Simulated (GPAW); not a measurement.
N on a P site in P, N K edge of atom 1, with 2 P at 1.80 Å and 1 P at 1.82 Å (distorted pyramidal; the defect atom itself). Method: GPAW, PBE, excited-electron core hole (neutral cell), 16-atom cell with 7.0 Å between holes, 3×3×3 k points, dipole transitions, Gaussian full width 0.9 eV up to 4 eV, rising linearly to 3.5 eV at 25 eV.

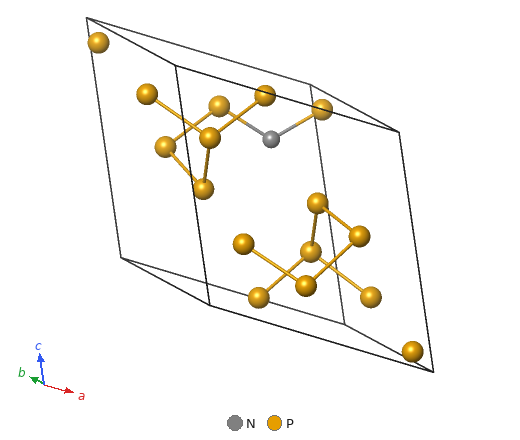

The structure (nitrogen grey, phosphorus orange). Bonds to atoms that aren't drawn are left out. Some periodic images of atoms are drawn too.

```
N P
1.0
    -1.65820    5.24200   -4.37930
     1.65820   -5.24200   -4.37930
    -4.97460   -5.24200    0.00000
N P
1 15
Direct
  0.74306 0.89973 0.71951
  0.24188 0.33489 0.69832
  0.98167 0.58447 0.19100
  0.49163 0.07654 0.20280
  0.71084 0.36177 0.55135
  0.22973 0.86217 0.55248
  0.96031 0.11577 0.05165
  0.47171 0.62097 0.03973
  0.52880 0.91564 0.79432
  0.00647 0.41073 0.79967
  0.75925 0.65620 0.30399
  0.25949 0.15803 0.29620
  0.54404 0.37770 0.94986
  0.99613 0.88610 0.91659
  0.78312 0.09811 0.48608
  0.28905 0.62958 0.43980
```

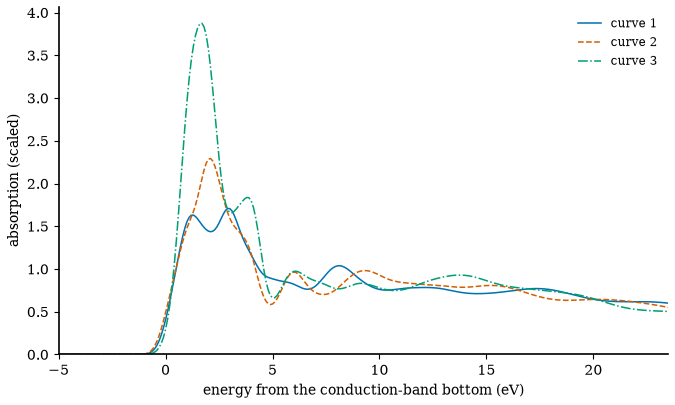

Energy from the bottom of the conduction band, which holds the excited electron; a common scale on which the isotropic spectrum has a mean of 1 over the first 20 eV.

**Question.** The curves are for the electric vector along different Cartesian axes of the cell as given, for this one atom. Which is which?

Curve 1: along y, main maxima 1.3 eV (1.63), 2.9 eV (1.71) and 8.1 eV (1.04). Curve 2: along z, main maxima 2.1 eV (2.29), 6.0 eV (0.97) and 9.3 eV (0.98). Curve 3: along x, main maxima 1.7 eV (3.88), 3.8 eV (1.84) and 6.1 eV (0.97). A K edge sees empty p states on the absorber. Each direction probes the empty orbitals that point along it. In so small a cell the defects form an ordered array, and no site is far from one. The mesh is coarse (0.33 Å⁻¹ between points), so small maxima may be mesh ripples.

Wall times of the underlying runs (GPAW, PBE, P15N, 16 atoms, cutoff 450 eV), all on 4 MPI ranks of Arm Neoverse V2, shared host:

| run | k-mesh | spectrum's k-mesh | empty bands | core hole | wall time |
| --- | --- | --- | --- | --- | --- |
| SCF | 3×3×4 | – | – | – | 50 s |
| core-level spectrum | 3×3×3 | 3×3×3 | 143 | XCH | 3 min |

[Banner, clock and machine lines of the logs are left out without a mark of their own.]

[Logs are printed without paths, hosts, clocks, repeated set-up lines and the standing remarks that a program may print on its own settings, such as how far it seeks lower states.]

[Hosts, paths, dates, database ids (printed as entryN), source tags and the programs' standing remarks are cut or masked in the printed files.]

[Lists of maxima count a maximum above −3 eV only where it reaches 4 % of the highest in the window and stands out from its surroundings by 2 % of it (1.5 % where it reaches 55 %); shoulders and weaker maxima are passed over, and of the rest the first, up to two pre-edge ones and the few strongest are named.]
